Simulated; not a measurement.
# Polarisability and absorbance of two-dimensional WS2I2 (model structure), part 2 of 2

Aim: how much light one layer of WS2I2 (model structure) absorbs, and at which energies. The structure is a model built here, which may or may not match a known phase.

DFT, PBE, plane-wave PAW, default files, scalar-relativistic, independent-particle optical response without local fields.

So far: Starting point; Relaxation.

## Step 3: Ground state and bands

The self-consistent density comes first; it also tells whether there is a gap, which decides the occupations and the need for a Drude term.

This step: DFT, PBE, plane-wave PAW, default files, scalar-relativistic, ground state.

The cell differs from the one that the last finished run ended in (c 35.802 → 20.530 Å).

File input.yaml:

```yaml
crystal:
  lattice:
    - [4.6184203033, 0.0, 0.0]
    - [0.0, 4.6205645068, 0.0]
    - [0.0, 0.0, 20.53]
  atoms:
    - { symbol: W, position: [0.0, 0.0, 0.5] }
    - { symbol: I, position: [0.0, 0.0, 0.6345756345] }
    - { symbol: I, position: [0.0, 0.0, 0.3654243655] }
    - { symbol: S, position: [0.5, 0.0, 0.5] }
    - { symbol: S, position: [0.0, 0.5, 0.5] }
kpoints:
  mp_grid: { grid: [6, 6, 1] }
  band_path:
    path:
      - [0.0, 0.0, 0.0]
      - [0.5, 0.0, 0.0]
      - [0.5, 0.5, 0.0]
      - [0.0, 0.5, 0.0]
      - [0.0, 0.0, 0.0]
      - [0.5, 0.5, 0.0]
    npoints: 12
scf:
  occupations: { method: fermi_dirac, width: 0.05 }
  n_extra_bands: 9
hamiltonian:
  xc: pbe
  pseudopotentials: { kind: paw }
output:
  forces: true
  stress: true
  populations: true
  write_bands: true
  write_density: true
  write_potential: true
  elf: true
  volumetric_format: npy
```

Launch:

```bash
dft run input.yaml --threads 4 --pin off --max-ram 8192MiB --backend cpu --events-out ev --progress --plain --runs-dir out
```

Numbers of over 12 decimals in the logs are rounded to 6 here.

The program printed:

```text
[...]
Crystal: 5 atoms, lattice volume = 438.104 Å³
Basis set: ecut = 420 eV, 8573 PW (Γ), exchange–correlation on 64×64×288 points (8 copies of the dense FFT grid, shifted against one another)
Bands: 39, of which v1, the nominal top of the filled ones, is band 30 counted from 1 (29 counted from 0)
Symmetry: 8 space group operations
[...]
k-points: 16 of 36
[...]
SCF iter   1: F=—  HF=-27215.179180 eV  |F-HF|=—  |Δ(HF+E_count)|=         —  Δρ=2.14e-3  dr2=2.53e-2  ethr=1.77e-3  ⟨swp⟩=9.4  Hψ=3116  notcnv=0  defer=7
[...]
SCF iter   8: F=-27215.177192 eV  HF=-27215.177192 eV  |F-HF|=1.28e-8  |Δ(HF+E_count)|=   7.92e-9  Δρ=1.19e-6  dr2=8.13e-9  ethr=1.67e-10  ⟨swp⟩=19.4  Hψ=4999  notcnv=0
SCF 1 converged in 8 iterations: F = -27215.177192 eV  dr2 = 8.13e-9
[...]
NSCF: frozen V_eff on 61 k-points
WARN: The output density's exchange-correlation potential varies sharply where the density is thin. Do not read a vacuum level from v_tot or v_xc, or from such a field of the output density. On a cell that repeats whose density bears no net charge and no dipole along the vacuum's axis use v_es (v_loc + v_h of the components); under efield.dipole_correction with no amplitude use v_es + v_field, which holds any externa [...]
SCF converged after 8 iterations
Free energy (F): -27215.177192 eV
[...]
Internal energy: -27215.165284 eV  (E = F + TS)
E sigma→0 (E₀):  -27215.171238 eV
Entropy (-TS):   -0.011908 eV (-2.382 meV/atom)
Fermi energy:    -1.586726 eV
[...]
--- Forces (eV/Å), atoms counted from 1 ---
  atom   1  W      0.00000000     0.00000000     0.00000000
  atom   2  I      0.00000000     0.00000000     0.00014931
  atom   3  I      0.00000000     0.00000000    -0.00014931
  atom   4  S      0.00000000     0.00000000     0.00000000
  atom   5  S     -0.00000000     0.00000000     0.00000000
  max |Σ_I F_I| component: 7.40e-32 eV/Å
--- Stress (GPa, compression-positive) ---
        0.020312       0.000000       0.000000
        0.000000      -0.000822       0.000000
        0.000000       0.000000       0.000288
  P = ⅓ Tr σ = 0.0066 GPa (0.066 kbar)
--- Band table (eV; the first three rows and the last of 16) ---
  k-point 0: bands = [... 26 lower, -2.4741, -2.4726, -2.3987, -2.2218, -2.2207, -1.3793, -1.3792, -0.4837, ... 5 higher]
  k-point 1: bands = [... 26 lower, -2.6696, -2.6222, -2.2751, -2.1425, -1.4821, -1.3642, -1.2606, -0.0161, ... 5 higher]
  k-point 2: bands = [... 26 lower, -3.0273, -2.5754, -2.3203, -2.2263, -1.3336, -0.2694, -0.2152, 0.0876, ... 5 higher]
  k-point 15: bands = [... 26 lower, -3.2032, -2.4098, -2.4077, -1.2484, 0.4661, 0.4708, 0.6257, 1.7194, ... 5 higher]
--- Löwdin populations: 5 sites ---
  site symbol       q [e]
     0      W     13.3762
     1      I     17.0869
     2      I     17.0869
     3      S      6.1168
     4      S      6.1180
  spilling = 0.003588 (of n_electrons = 60.000000)
```

It took 8.8 s on 4 threads of Intel Xeon Platinum 8488C (Sapphire Rapids), shared host; peak memory 1.1 GiB; 33 s of CPU time.

The column dr2 measures how far the density is from self-consistency, as an energy; F and HF (Harris–Foulkes) agree once it is small.

Read-outs, printed or worked out from the files:

* free energy: -27215.1772 eV
* Fermi energy: -1.587 eV
* electrons: 60
* symmetry operations: 8
* gap on the path: 0 eV

There are states at the Fermi level within the smearing, so the occupations stay smeared and the carriers get a Drude term.

Electronic bands along the path, in eV, zero at the Fermi level; # counts the bands kept:

```csv
point,#11,#12,#13,#14,#15,#16,#17,#18
Γ,-0.89,-0.89,-0.81,-0.64,-0.63,0.21,0.21,1.10
X,-1.61,-0.94,-0.92,-0.62,0.27,1.69,1.92,2.03
S,-1.62,-0.82,-0.82,0.34,2.05,2.06,2.21,3.31
Y,-1.61,-0.94,-0.92,-0.62,0.27,1.70,1.91,2.02
Γ,-0.89,-0.89,-0.81,-0.64,-0.63,0.21,0.21,1.10
S,-1.62,-0.82,-0.82,0.34,2.05,2.06,2.21,3.31
```

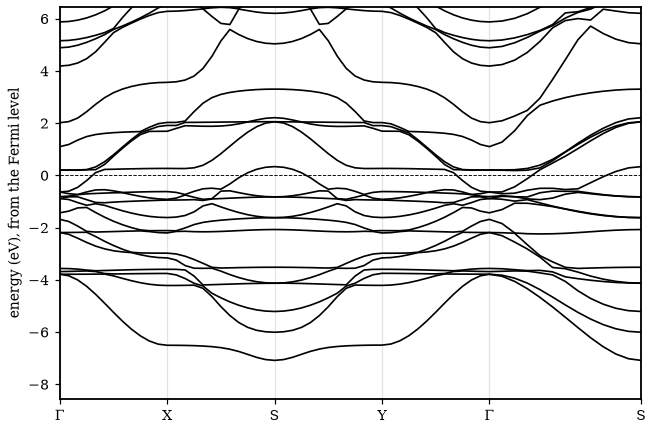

Electronic bands along the path.

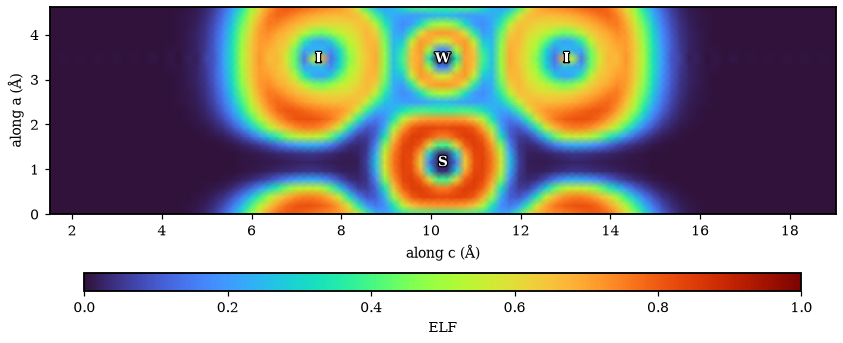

ELF in the ca plane at fractional y = 0.000, with atoms of W and I and S within 0.2 Å of it. It is the smooth field of the valence electrons, not physical close to the nuclei. The map starts off the cell's origin, so that atoms lie inside it. The far vacuum is left out of the map.

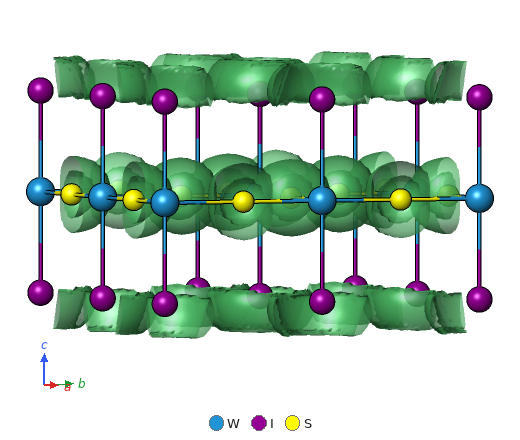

Surface of ELF = 0.78. 2×2×1 cells are drawn.

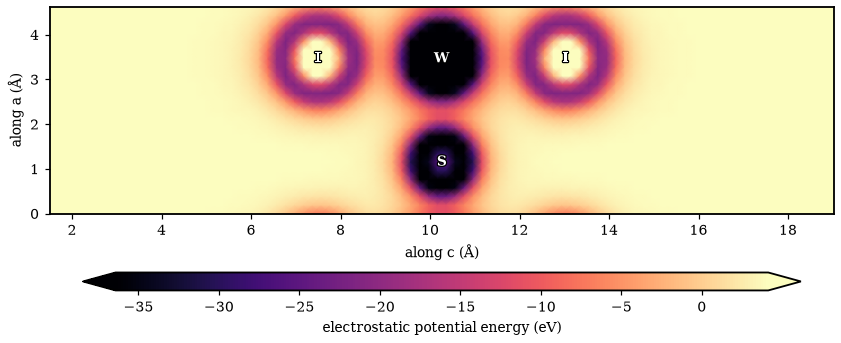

Electrostatic potential energy in the ca plane at fractional y = 0.000, with atoms of W and I and S within 0.2 Å of it. With pseudopotentials it is smooth inside the atoms' cores, unlike the true potential. The map starts off the cell's origin, so that atoms lie inside it. The far vacuum is left out of the map.

## Step 4: Spectrum

The spectrum is a sum over vertical transitions between filled and empty bands at the fixed density, so many empty bands are needed.

This step: DFT, PBE, plane-wave PAW, default files, scalar-relativistic, independent-particle optical response without local fields.

input.yaml, the sections that differ from step 3:

```yaml
kpoints:
  mp_grid: { grid: [8, 8, 1] }
scf:
  occupations: { method: fermi_dirac, width: 0.1 }
output:
  optics:
    e_range: [0, 10]
    de: 0.05
    sigma: 0.1
    drude_damping: 0.05
    nscf_kmesh: { grid: [12, 12, 1] }
    bands: { spectra_wanted_up_to: 10 }
# crystal, hamiltonian: as in step 3
```

The program printed:

```text
[...]
Crystal: 5 atoms, lattice volume = 438.104 Å³
Basis set: ecut = 420 eV, 8573 PW (Γ)
Bands: 36, of which v1, the nominal top of the filled ones, is band 30 counted from 1 (29 counted from 0)
Symmetry: 8 space group operations
[...]
k-points: 25 of 64
[...]
SCF iter   1: F=—  HF=-27215.238335 eV  |F-HF|=—  |Δ(HF+E_count)|=         —  Δρ=2.63e-3  dr2=6.42e-2  ethr=1.77e-3  ⟨swp⟩=9.4  Hψ=4265  notcnv=0
[...]
SCF iter  10: F=-27215.230681 eV  HF=-27215.230681 eV  |F-HF|=3.64e-11  |Δ(HF+E_count)|=  5.46e-11  Δρ=1.48e-8  dr2=9.45e-13  ethr=1.00e-12  ⟨swp⟩=6.0  Hψ=2813  notcnv=0
SCF 1 converged in 10 iterations: F = -27215.230681 eV  dr2 = 9.45e-13
[...]
WARN: output.optics: on 4 of the rows wanted, those up to 10.000 eV, the energy-loss function is not bounded in the bands left out, and is left empty along some axis. In full: what the bands over the 92 summed would add to eps1, eps2 and the energy-loss function is held between a lower and an upper bound (7 Lanczos steps). eps1, eps2 and their loss function (loss_summed_bands) are given on every row as the summed ban [...]
SCF converged after 10 iterations
Free energy (F): -27215.230681 eV
[...]
Internal energy: -27215.170380 eV  (E = F + TS)
E sigma→0 (E₀):  -27215.200531 eV
Entropy (-TS):   -0.060301 eV (-12.060 meV/atom)
Fermi energy:    -1.690239 eV
[...]
--- Band table (eV; the first three rows and the last of 25) ---
  k-point 0: bands = [... 26 lower, -2.4971, -2.4959, -2.4055, -2.2331, -2.2320, -1.3639, -1.3638, -0.4402, ... 2 higher]
  k-point 1: bands = [... 26 lower, -2.7400, -2.5226, -2.2973, -2.2267, -1.7876, -1.3552, -1.3411, -0.0569, ... 2 higher]
  k-point 2: bands = [... 26 lower, -2.8490, -2.6180, -2.2554, -2.1838, -1.3339, -0.8479, -0.7733, 0.0906, ... 2 higher]
  k-point 24: bands = [... 26 lower, -3.2096, -2.4145, -2.4126, -1.2894, 0.4911, 0.4960, 0.6587, 1.7411, ... 2 higher]
```

The job ended after 1.7 min (4 threads; peak memory 2.7 GiB).

Numbers from this step:

```
bands summed                                        : 92
spectra valid up to                                 : 16.12 eV
program's estimate of the k-sum error in Im epsilon : 0.2 %
electrons in the f-sum                              : 35.98
```

The absorbance of the free sheet, E ∥ x or y has structure finer than the step of the table below, so its rows give means over 0.5 eV, whole bins alone (the curve runs from 0.3 to 10 eV). Peaks (eV: height): 0.95: 21.5, 1.90: 9.49, 5.50: 8.81, 8.70: 13.4.

Absorbance of the free sheet, E ∥ x or y against photon energy; means over each step:

```csv
photon energy (eV),"absorbance of the free sheet, E ∥ x or y (%)"
1.0,15.2
1.5,7.89
2.0,7.19
2.5,5.06
3.0,2.55
3.5,1.87
4.0,2.37
4.5,3.20
5.0,6.76
5.5,7.20
6.0,6.65
6.5,5.99
7.0,5.81
7.5,6.91
8.0,10.4
8.5,12.2
9.0,11.5
9.5,11.6
```

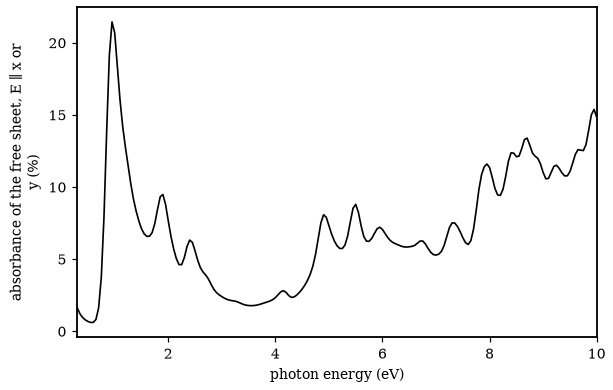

Absorbance of the free sheet, E ∥ x or y against photon energy.

The Im polarisability per area, E ∥ x or y has structure finer than the step of the table below, so its rows give means over 0.5 eV, whole bins alone (the curve runs from 0.3 to 10 eV). Peaks (eV: height): 0.95: 46.1.

Im polarisability per area, E ∥ x or y against photon energy; means over each step:

```csv
photon energy (eV),"Im polarisability per area, E ∥ x or y (Å)"
1.0,29.3
1.5,9.27
2.0,6.26
2.5,3.39
3.0,1.39
3.5,0.860
4.0,0.950
4.5,1.15
5.0,2.29
5.5,2.22
6.0,1.87
6.5,1.54
7.0,1.39
7.5,1.56
8.0,2.28
8.5,2.59
9.0,2.28
9.5,2.18
```

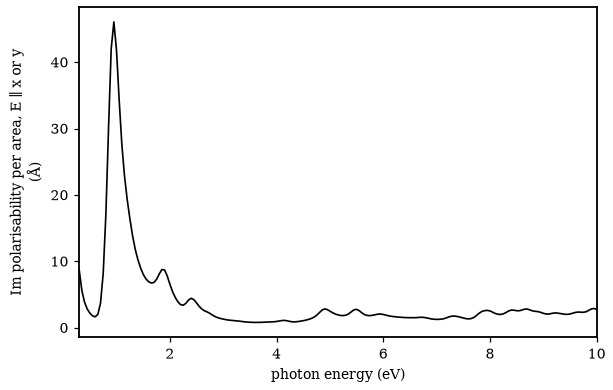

Im polarisability per area, E ∥ x or y against photon energy.

The Re polarisability per area, E ∥ x or y by photon energy:

```csv
photon energy (eV),"Re polarisability per area, E ∥ x or y (Å)"
1,-3.22
2,-5.94
3,-1.98
4,0.469
5,0.491
6,0.148
7,0.614
8,0.594
9,-0.206
10,-0.623
```

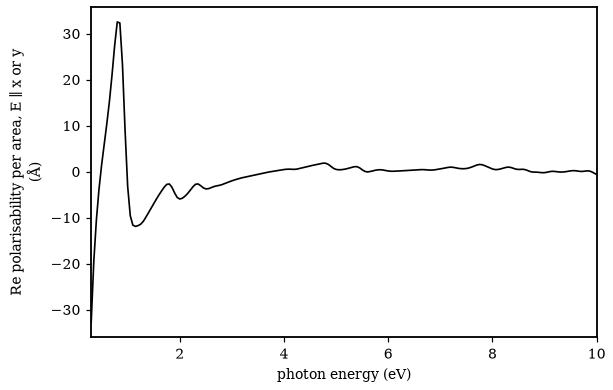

Re polarisability per area, E ∥ x or y against photon energy.

## Step 5: Summary of results

```json
{"gap on the path": "0 eV"}
```

At this level (PBE, independent particles) the WS2I2 sheet is metallic or nearly so and absorbs 4.6 % of green light at normal incidence. The carriers' damping of 0.05 eV is typed, not computed; it shapes the response at the lowest energies. The run has no spin polarisation; magnetic order or correlation, untested here, could change the spectrum. Spin-orbit coupling is left out although heavy atoms are present. In the base run the cell is 20.5 Å high, and the in-plane polarisability is (ε − 1) times that height over 4π; a run in another cell uses its own height. The Fermi-Dirac width of 0.1 eV acts as an electron temperature of 1200 K in the carriers' term. Besides steps told in other documents, this task had 1 step that ran out of time; those not told in a step above aren't shown.

[Logs are printed without paths, hosts, clocks, repeated set-up lines and the standing remarks that a program may print on its own settings, such as how far it seeks lower states.]

[Hosts, paths, dates, database ids (printed as entryN), source tags and the programs' standing remarks are cut or masked in the printed files.]
